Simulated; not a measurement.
## Ta2O5: deformation potentials from strained cells

Wanted: volume and shear deformation potentials of Ta2O5, with elastic constants from the same runs. The cell was relaxed beforehand at this level; its volume lies 4.3 % under that of the starting entry.

Main program and level: unnamed code; DFT PBEsol, scalar-relativistic, plane waves, PAW; PAW set soft_1.

## 1. Set-up

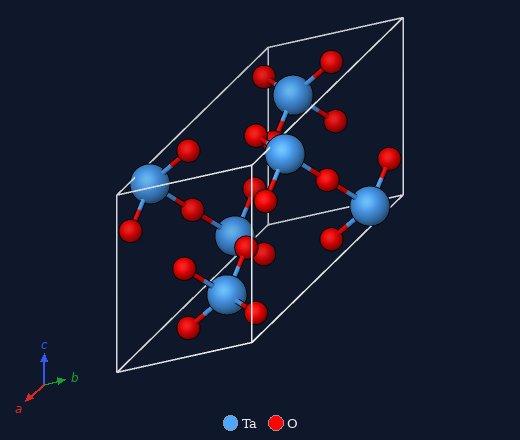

The cell as given, from a free direction (tantalum blue, oxygen red). This picture shows the conventional cell, with its axes. Some periodic images of atoms are drawn too.

## 2. Tight relaxation

The runs that follow take small differences, which need a base closer to rest than an ordinary relaxation gives.

File input.yaml:

```yaml
crystal:
  lattice:
    - [4.2808910003, -3.3495811676, 0.0949886987]
    - [4.2808910003, 3.3495811676, 0.0949886987]
    - [-3.9498564957, 0.0, 4.2878130745]
  atoms:
    - { symbol: Ta, position: [0.2345224817, 0.2033982403, 0.1192270176] }
    - { symbol: Ta, position: [0.7966017597, 0.7654775183, 0.8807729824] }
    - { symbol: O, position: [0.5156742795, 0.4843257205, 0.5] }
    - { symbol: O, position: [0.5155034576, 0.9844165785, 0.9998807464] }
    - { symbol: O, position: [0.9251457581, 0.8940331581, 0.721663457] }
    - { symbol: O, position: [0.1059668419, 0.0748542419, 0.278336543] }
    - { symbol: O, position: [0.0155834215, 0.4844965424, 0.0001192536] }
kpoints:
  mp_grid: { grid: [4, 4, 4] }
hamiltonian:
  xc: pbesol
  pseudopotentials: { kind: paw, paw: { folder: soft_1 }, xc_functional: pbe }
scf:
  occupations: { method: fixed }
output:
  forces: true
  stress: true
  eigenvalues: true
basis:
  ecutwfc: 600.0
relax:
  adjacent_minimum: "off"
  f_tol: 0.001
  max_steps: 60
  cell: { stress_tol: 0.01 }
```

Launch:

```console
$ dft run input.yaml --threads 4 --pin off --max-ram 16384MiB --backend cpu --events-out ev --progress --plain --runs-dir out
```

Numbers of over 12 decimals in the logs are rounded to 6 here.

The log of the run:

```text
Engine: dft, aarch64-unknown-linux-gnu
Pseudopotentials: kind: paw
Pseudopotential: Ta, paw, valence charge 13, recommended cutoff 420 eV (normal), soft_1/Ta.paw
Pseudopotential: O, paw, valence charge 6, recommended cutoff 420 eV (normal), soft_1/O.paw
Functional definition: PBEsol
  exchange = pbesol_x
  correlation = pbesol_c
Crystal: 7 atoms, lattice volume = 125.481 Å³
[...]
atoms:
    - { symbol: Ta, position: [0.234522, 0.2033982403, 0.119227] }
    - { symbol: Ta, position: [0.796602, 0.7654775183, 0.8807729824] }
    - { symbol: O, position: [0.5156742795, 0.4843257205, 0.5] }
    - { symbol: O, position: [0.5155034576, 0.9844165785, 0.9998807464] }
    - { symbol: O, position: [0.925146, 0.8940331581, 0.721663] }
    - { symbol: O, position: [0.105967, 0.074854, 0.278337] }
    - { symbol: O, position: [0.015583, 0.484497, 0.000119254] }
[key lines of the parts left out:]
SCF converged after 7 iterations
Free energy (F): -22425.608302 eV
Fermi energy:    3.281452 eV
P = ⅓ Tr σ = -0.0022 GPa (-0.022 kbar)
```

Run time: 9.5 s. Hardware: 4 threads of Arm Neoverse V1, shared host; peak memory 0.56 GiB; 36 s of CPU time.

Little changed from the start: no atom moved by 0.005 Å and no cell edge by 0.1 %.

A gap read on the k-mesh alone can miss the band edges.

This step gave:

| Item | Value |
| --- | --- |
| free energy | -22425.6083 eV |
| pressure | -0.002218 GPa |
| energy per atom | -3203.6583 eV |
| volume per atom | 17.93 Å³/atom |
| VBM k | 0, 0, 0 |
| CBM k | -0.5, -0.5, -0.5 |
| gap on the ground-state mesh | 3.237 eV |
| direct gap on the ground-state mesh | 3.391 eV |

## 3. Curvature at the band edges

The curvature is taken from levels at small steps around each extremum, in 13 directions and at two step lengths.

input.yaml, the sections that differ from step 2:

```yaml
scf:
  occupations: { method: gaussian, width: 0.01 }
  n_extra_bands: 13
output:
  eigenvalues: true
  eigenstates:
    kpoints:
      - [-0.5, -0.5, -0.5]
      - [-0.4945494, -0.4945494, -0.505029113]
      - [-0.504264819, -0.495735181, -0.5]
      - [-0.499879057, -0.499879057, -0.494540587]
      - [-0.499161527, -0.493130161, -0.50355612]
      - [-0.493130161, -0.499161527, -0.50355612]
      - [-0.496060324, -0.496060324, -0.499695732]
      - [-0.496231364, -0.496231364, -0.507416508]
      [... 151 more points cut here ...]
checkpoint:
  read: start.run
  write: ck
  compress: false
  write_wavefunctions: false
  write_every: 100000
# crystal, kpoints, hamiltonian, basis: as in step 2
# relax: removed
```

The log of the run:

```text
Warning: checkpoint.read: basis.xc_grid differs: saved 2, current 1 (points along each axis for each point of the dense box; where the key is left out runs that use forces, runs that use the stress, dielectric runs by a finite field, finite-displacement phonons, runs of phonons.displacement_patterns under a GGA or a meta-GGA, phonons by method: dfpt, dielectric runs by the response, runs on support functions, runs on [...]
[...]
--- Band table (eV; the first three rows and the last of 24) ---
  k-point 0: bands = [... 24 lower, 2.4144, 2.5845, 3.1241, 3.2815, 6.8447, 6.9922, 8.3056, 8.5050, ... 9 higher]
  k-point 1: bands = [... 24 lower, 2.3076, 2.4634, 2.7609, 2.8612, 7.1852, 7.4410, 8.3709, 8.6489, ... 9 higher]
  k-point 2: bands = [... 24 lower, 2.2207, 2.3165, 2.6105, 2.7186, 7.3627, 8.0529, 8.2614, 8.6683, ... 9 higher]
  k-point 23: bands = [... 24 lower, 2.1719, 2.7788, 3.0126, 3.1276, 6.5182, 7.4333, 8.5856, 8.8312, ... 9 higher]
[key lines of the parts left out:]
SCF converged after 2 iterations
Free energy (F): -22425.608541 eV
Fermi energy:    4.899838 eV
```

It took 32 s on 4 threads; peak memory 0.94 GiB.

This step gave:

```yaml
free_energy: -22425.6085 eV
energy_per_atom: -3203.6584 eV
gap: 3.237 eV
least_direct_gap_at_the_extrema: 3.391 eV
```

Principal masses from central differences at 0.008 and 0.03 1/Å; none where several bands meet, where no mass tensor could be fitted or where the gap at the point is too small for a parabola. Band extrema:

| band | point | k1 | k2 | k3 | valleys in the zone | degeneracy | E - E_VBM (eV) | direct gap there (eV) | m1 (m_e) | m2 (m_e) | m3 (m_e) | DOS mass of one valley (m_e) | conductivity mass (m_e) | non-parabolicity (1/eV) |
| --- | --- | --- | --- | --- | --- | --- | --- | --- | --- | --- | --- | --- | --- | --- |
| conduction | M_2 | -0.5 | -0.5 | -0.5 | 1 | 1 | 3.237 | 3.391 | 0.527 | 0.682 | 1.34 | 0.783 | 0.729 | - |
| valence | Γ | 0 | 0 | 0 | 1 | 1 | 0 | 3.563 | 0.794 | 1.6 | 2.01 | 1.37 | 1.26 | - |
| valence | M_2 | -0.5 | -0.5 | -0.5 | 1 | 1 | -0.1538 | 3.391 | 0.717 | 3.13 | 5.34 | 2.29 | 1.58 | - |

The refined gap is 3.237 eV, within a few meV of the value on the ground-state mesh. Spin–orbit coupling is left out, and with these heavy atoms it can move the edges and change the masses.

## 4. Strained cell: uniform, +0.5 %

Uniform scaling of the cell gives the volume potentials and the stiffness against it.

The cell differs from the one that the last finished run ended in (a 5.436 → 5.464 Å, b 5.436 → 5.464 Å, c 5.830 → 5.859 Å).

File input.yaml:

```yaml
crystal:
  lattice:
    - [4.3022954553, -3.3663290734, 0.0954636422]
    - [4.3022954553, 3.3663290734, 0.0954636422]
    - [-3.9696057782, 0.0, 4.3092521399]
  atoms:
    - { symbol: Ta, position: [0.2345224817, 0.2033982403, 0.1192270176] }
    - { symbol: Ta, position: [0.7966017597, 0.7654775183, 0.8807729824] }
    - { symbol: O, position: [0.5156742795, 0.4843257205, 0.5] }
    - { symbol: O, position: [0.5155034576, 0.9844165785, 0.9998807464] }
    - { symbol: O, position: [0.9251457581, 0.8940331581, 0.721663457] }
    - { symbol: O, position: [0.1059668419, 0.0748542419, 0.278336543] }
    - { symbol: O, position: [0.0155834215, 0.4844965424, 0.0001192536] }
kpoints:
  mp_grid: { grid: [4, 4, 4] }
hamiltonian:
  xc: pbesol
  pseudopotentials: { kind: paw, paw: { folder: soft_1 }, xc_functional: pbe }
scf:
  occupations: { method: gaussian, width: 0.01 }
  n_extra_bands: 8
output:
  forces: true
  stress: true
  eigenvalues: true
  eigenstates: { kpoints: [[0.5, 0.5, 0.5], [0.0, 0.0, 0.0]] }
  write_potential: true
  volumetric_format: npy
basis:
  ecutwfc: 600.0
relax:
  adjacent_minimum: "off"
  f_tol: 0.002
  max_steps: 30
```

The log of the run:

```text
[...]
atoms:
    - { symbol: Ta, position: [0.234960, 0.203818, 0.119230] }
    - { symbol: Ta, position: [0.796182, 0.765040, 0.880770] }
    - { symbol: O, position: [0.515574, 0.484426, 0.5] }
    - { symbol: O, position: [0.515569, 0.984429, 0.999996] }
    - { symbol: O, position: [0.925196, 0.894054, 0.724065] }
    - { symbol: O, position: [0.105946, 0.074804, 0.275935] }
    - { symbol: O, position: [0.015571, 0.484431, 4.131449561054282e-6] }
[key lines of the parts left out:]
SCF converged after 4 iterations
Free energy (F): -22425.598345 eV
Fermi energy:    4.730853 eV
P = ⅓ Tr σ = -1.6634 GPa (-16.634 kbar)
```

Run time: 24 s. Hardware: 4 threads; peak memory 0.58 GiB.

The steps of the relaxation:

```
step  energy less that of the first step (eV)  largest force component (eV/Å)
   1                                   0.0000                          0.2671
   2                                  -0.0030                          0.1835
   3                                  -0.0044                          0.0498
   4                                  -0.0045                          0.0071
   5                                  -0.0045                          0.0044
   6                                  -0.0045                          0.0001
```

The run keeps the 2 symmetry operations that it works with, so distortions that break them were not tested.

The atoms that moved most (Å):

| atom | dx | dy | dz | length |
| --- | --- | --- | --- | --- |
| O6 | 0.009 | 0.000 | -0.010 | 0.014 |
| O5 | -0.009 | 0.000 | 0.010 | 0.014 |

The relaxed structure:

```
Ta O
1.0
     4.30230   -3.36633    0.09546
     4.30230    3.36633    0.09546
    -3.96961    0.00000    4.30925
Ta O
2 5
Cartesian
  1.4145 -0.1048 0.5557
  3.2205 -0.1048 3.9445
  2.3175 -0.1049 2.2501
  2.4838 1.5783 4.4524
  4.9527 -0.1048 3.2939
  -0.3177 -0.1048 1.2063
  2.1511 1.5783 0.0477
```

From the run's Fermi level; bands 1 to 28 are filled. Levels at the listed points:

| k1 | k2 | k3 | band 26 (eV) | band 27 (eV) | band 28 (eV) | band 29 (eV) | band 30 (eV) | band 31 (eV) |
| --- | --- | --- | --- | --- | --- | --- | --- | --- |
| 0.5 | 0.5 | 0.5 | -2.094 | -1.874 | -1.753 | 1.603 | 2.469 | 3.692 |
| 0 | 0 | 0 | -2.289 | -1.73 | -1.603 | 1.907 | 2.094 | 3.428 |

The pressure is -1.66 GPa.

From the first step to the last the energy fell by 0.005 eV, and the largest move was 0.014 Å (O6 and 1 other atom alike).

## 5. Strained cell: uniform, -0.5 %

The opposite sign, so that central differences cancel the even orders.

The cell differs from the one that the last finished run ended in (a 5.464 → 5.409 Å, b 5.464 → 5.409 Å, c 5.859 → 5.801 Å).

Changes to input.yaml since step 4:

```diff
@@ -2,5 +2,5 @@
   lattice:
-    - [4.3022954553, -3.3663290734, 0.0954636422]
-    - [4.3022954553, 3.3663290734, 0.0954636422]
-    - [-3.9696057782, 0.0, 4.3092521399]
+    - [4.2594865453, -3.3328332618, 0.0945137552]
+    - [4.2594865453, 3.3328332618, 0.0945137552]
+    - [-3.9301072132, 0.0, 4.2663740091]
   atoms:
```

The log of the run:

```text
[...]
Crystal: 7 atoms, lattice volume = 123.608 Å³
Basis set: ecut = 600 eV, 4125 PW (Γ), exchange–correlation on 90×90×96 points (8 copies of the dense FFT grid, shifted against one another)
Bands: 36, of which v1, the nominal top of the filled ones, is band 28 counted from 1 (27 counted from 0)
Symmetry: 2 space group operations
[...]
atoms:
    - { symbol: Ta, position: [0.234106, 0.202977, 0.119269] }
    - { symbol: Ta, position: [0.797023, 0.765894, 0.880731] }
    - { symbol: O, position: [0.515643, 0.484357, 0.5] }
    - { symbol: O, position: [0.515525, 0.984420, 0.999920] }
    - { symbol: O, position: [0.925051, 0.893929, 0.719152] }
    - { symbol: O, position: [0.106071, 0.074949, 0.280848] }
    - { symbol: O, position: [0.015580, 0.484475, 7.980729698256299e-5] }
[key lines of the parts left out:]
SCF converged after 2 iterations
Free energy (F): -22425.598163 eV
Fermi energy:    5.071124 eV
P = ⅓ Tr σ = 1.7577 GPa (17.577 kbar)
```

The job ended after 26 s (4 threads; peak memory 0.57 GiB).

The steps of the relaxation:

```csv
step,energy less that of the first step (eV),largest force component (eV/Å)
1,0.0000,0.2812
2,-0.0035,0.1822
3,-0.0047,0.0427
4,-0.0048,0.0197
5,-0.0048,0.0079
6,-0.0048,0.0002
7,-0.0048,0.0003
```

The run keeps the 2 symmetry operations that it works with, so distortions that break them were not tested.

The atoms that moved most (Å):

```
atom      dx     dy      dz  length
  O6  -0.009  0.000   0.011   0.014
  O5   0.009  0.000  -0.011   0.014
```

The relaxed structure:

```xyz
7
Lattice="4.2595 -3.3328 0.0945 4.2595 3.3328 0.0945 -3.9301 0.0000 4.2664" Properties=species:S:1:pos:R:3 pbc="T T T"
Ta    1.3930   -0.1037    0.5502
Ta    3.1959   -0.1037    3.9052
O     2.2944   -0.1043    2.2277
O     2.4592    1.5628    4.4078
O     4.9216   -0.1037    3.2401
O    -0.3327   -0.1037    1.2153
O     2.1297    1.5628    0.0476
```

From the run's Fermi level; bands 1 to 28 are filled. Levels at the listed points:

```
 k1   k2   k3  band 26 (eV)  band 27 (eV)  band 28 (eV)  band 29 (eV)  band 30 (eV)  band 31 (eV)
0.5  0.5  0.5        -2.148        -1.899        -1.791         1.633         2.601         3.679
  0    0    0        -2.341        -1.818        -1.633         1.984         2.088         3.385
```

The pressure is 1.76 GPa.

First to last step the energy falls by 0.005 eV; the largest move, 0.014 Å, is that of O6 and 1 other atom alike.

## 6. Strained cell: along x, +0.5 %

A stretch along x gives the potentials and stresses for that axis.

The cell differs from the one that the last finished run ended in (a 5.409 → 5.453 Å, b 5.409 → 5.453 Å, c 5.801 → 5.843 Å, γ 76.1 → 75.8°).

Changes to input.yaml since step 5:

```diff
@@ -2,5 +2,5 @@
   lattice:
-    - [4.2594865453, -3.3328332618, 0.0945137552]
-    - [4.2594865453, 3.3328332618, 0.0945137552]
-    - [-3.9301072132, 0.0, 4.2663740091]
+    - [4.3022954553, -3.3495811676, 0.0949886987]
+    - [4.3022954553, 3.3495811676, 0.0949886987]
+    - [-3.9696057782, 0.0, 4.2878130745]
   atoms:
```

The log of the run:

```text
[...]
Crystal: 7 atoms, lattice volume = 126.108 Å³
Basis set: ecut = 600 eV, 4201 PW (Γ), exchange–correlation on 90×90×96 points (8 copies of the dense FFT grid, shifted against one another)
Bands: 36, of which v1, the nominal top of the filled ones, is band 28 counted from 1 (27 counted from 0)
Symmetry: 2 space group operations
[...]
atoms:
    - { symbol: Ta, position: [0.234347, 0.203205, 0.119283] }
    - { symbol: Ta, position: [0.796795, 0.765653, 0.880717] }
    - { symbol: O, position: [0.515574, 0.484426, 0.500000] }
    - { symbol: O, position: [0.515569, 0.984430, 0.999997] }
    - { symbol: O, position: [0.924758, 0.893616, 0.722062] }
    - { symbol: O, position: [0.106384, 0.075242, 0.277938] }
    - { symbol: O, position: [0.015570, 0.484431, 3.4807920330486714e-6] }
[key lines of the parts left out:]
SCF converged after 4 iterations
Free energy (F): -22425.606629 eV
Fermi energy:    4.844494 eV
P = ⅓ Tr σ = -0.6114 GPa (-6.114 kbar)
```

Wall time 24 s (4 threads); peak memory 0.58 GiB; 91 s of CPU time.

Step by step:

```
step  energy less that of the first step (eV)  largest force component (eV/Å)
   1                                   0.0000                          0.2299
   2                                  -0.0013                          0.0398
   3                                  -0.0014                          0.0134
   4                                  -0.0014                          0.0066
   5                                  -0.0014                          0.0021
   6                                  -0.0014                          0.0000
```

The run keeps the 2 symmetry operations that it works with, so distortions that break them were not tested.

The relaxed structure:

```cif
data_structure
_symmetry_space_group_name_H-M 'P 1'
_symmetry_Int_Tables_number 1
_cell_length_a 5.4533
_cell_length_b 5.4533
_cell_length_c 5.8432
_cell_angle_alpha 121.546
_cell_angle_beta 121.546
_cell_angle_gamma 75.792
_cell_volume 126.11
loop_
_atom_site_label
_atom_site_type_symbol
_atom_site_fract_x
_atom_site_fract_y
_atom_site_fract_z
_atom_site_occupancy
Ta1 Ta 0.23435 0.20320 0.11928 1
Ta2 Ta 0.79680 0.76565 0.88072 1
O3 O 0.51557 0.48443 0.50000 1
O4 O 0.51557 0.98443 0.00000 1
O5 O 0.92476 0.89362 0.72206 1
O6 O 0.10638 0.07524 0.27794 1
O7 O 0.01557 0.48443 0.00000 1
```

From the run's Fermi level; bands 1 to 28 are filled. Levels at the listed points:

| k1 | k2 | k3 | band 26 (eV) | band 27 (eV) | band 28 (eV) | band 29 (eV) | band 30 (eV) | band 31 (eV) |
| --- | --- | --- | --- | --- | --- | --- | --- | --- |
| 0.5 | 0.5 | 0.5 | -2.111 | -1.879 | -1.762 | 1.61 | 2.506 | 3.693 |
| 0 | 0 | 0 | -2.302 | -1.762 | -1.61 | 1.93 | 2.087 | 3.431 |

The relaxation ends 0.2 meV an atom lower, with a largest force component of 3.1e-5 eV/Å.

## 7. Strained cell: along x, -0.5 %

The opposite sign, so that central differences cancel the even orders.

The cell differs from the one that the last finished run ended in (a 5.453 → 5.420 Å, b 5.453 → 5.420 Å, c 5.843 → 5.816 Å, α 121.5 → 121.2°, β 121.5 → 121.2°, γ 75.8 → 76.3°).

Changes to input.yaml since step 6:

```diff
@@ -2,5 +2,5 @@
   lattice:
-    - [4.3022954553, -3.3495811676, 0.0949886987]
-    - [4.3022954553, 3.3495811676, 0.0949886987]
-    - [-3.9696057782, 0.0, 4.2878130745]
+    - [4.2594865453, -3.3495811676, 0.0949886987]
+    - [4.2594865453, 3.3495811676, 0.0949886987]
+    - [-3.9301072132, 0.0, 4.2878130745]
   atoms:
```

The log of the run:

```text
[...]
Crystal: 7 atoms, lattice volume = 124.854 Å³
Basis set: ecut = 600 eV, 4165 PW (Γ), exchange–correlation on 90×90×96 points (8 copies of the dense FFT grid, shifted against one another)
Bands: 36, of which v1, the nominal top of the filled ones, is band 28 counted from 1 (27 counted from 0)
Symmetry: 2 space group operations
[...]
atoms:
    - { symbol: Ta, position: [0.234722, 0.203580, 0.119173] }
    - { symbol: Ta, position: [0.796420, 0.765278, 0.880827] }
    - { symbol: O, position: [0.515577, 0.484423, 0.500000] }
    - { symbol: O, position: [0.515568, 0.984429, 0.999993] }
    - { symbol: O, position: [0.925562, 0.894421, 0.721253] }
    - { symbol: O, position: [0.105579, 0.074438, 0.278747] }
    - { symbol: O, position: [0.015571, 0.484432, 6.55953021662381e-6] }
[key lines of the parts left out:]
SCF converged after 4 iterations
Free energy (F): -22425.606648 eV
Fermi energy:    4.955680 eV
P = ⅓ Tr σ = 0.6163 GPa (6.163 kbar)
```

Run time: 24 s. Hardware: 4 threads; peak memory 0.57 GiB.

Relaxation path:

```
step  energy less that of the first step (eV)  largest force component (eV/Å)
   1                                   0.0000                          0.2422
   2                                  -0.0014                          0.0419
   3                                  -0.0015                          0.0129
   4                                  -0.0015                          0.0065
   5                                  -0.0015                          0.0023
   6                                  -0.0015                          0.0000
```

Forces are held to the 2 operations that the run works with; a distortion that breaks them can't arise in this run.

Final coordinates:

```xyz
7
Lattice="4.2595 -3.3496 0.0950 4.2595 3.3496 0.0950 -3.9301 0.0000 4.2878" Properties=species:S:1:pos:R:3 pbc="T T T"
Ta    1.3986   -0.1043    0.5526
Ta    3.1903   -0.1043    3.9252
O     2.2944   -0.1044    2.2389
O     2.4591    1.5705    4.4303
O     4.9176   -0.1043    3.2655
O    -0.3287   -0.1043    1.2123
O     2.1297    1.5705    0.0475
```

From the run's Fermi level; bands 1 to 28 are filled. Levels at the listed points:

| k1 | k2 | k3 | band 26 (eV) | band 27 (eV) | band 28 (eV) | band 29 (eV) | band 30 (eV) | band 31 (eV) |
| --- | --- | --- | --- | --- | --- | --- | --- | --- |
| 0.5 | 0.5 | 0.5 | -2.131 | -1.895 | -1.782 | 1.627 | 2.561 | 3.678 |
| 0 | 0 | 0 | -2.328 | -1.788 | -1.627 | 1.96 | 2.097 | 3.381 |

The relaxation ends 0.2 meV an atom lower, with a largest force component of 4.5e-5 eV/Å.

(Continued in part 2 of 2.)

[Launcher and loader lines and one remark on files are left out of these logs.]

[Logs are printed without paths, hosts, clocks, repeated set-up lines and the standing remarks that a program may print on its own settings, such as how far it seeks lower states.]

[Hosts, paths, dates, database ids (printed as entryN), source tags and the programs' standing remarks are cut or masked in the printed files.]
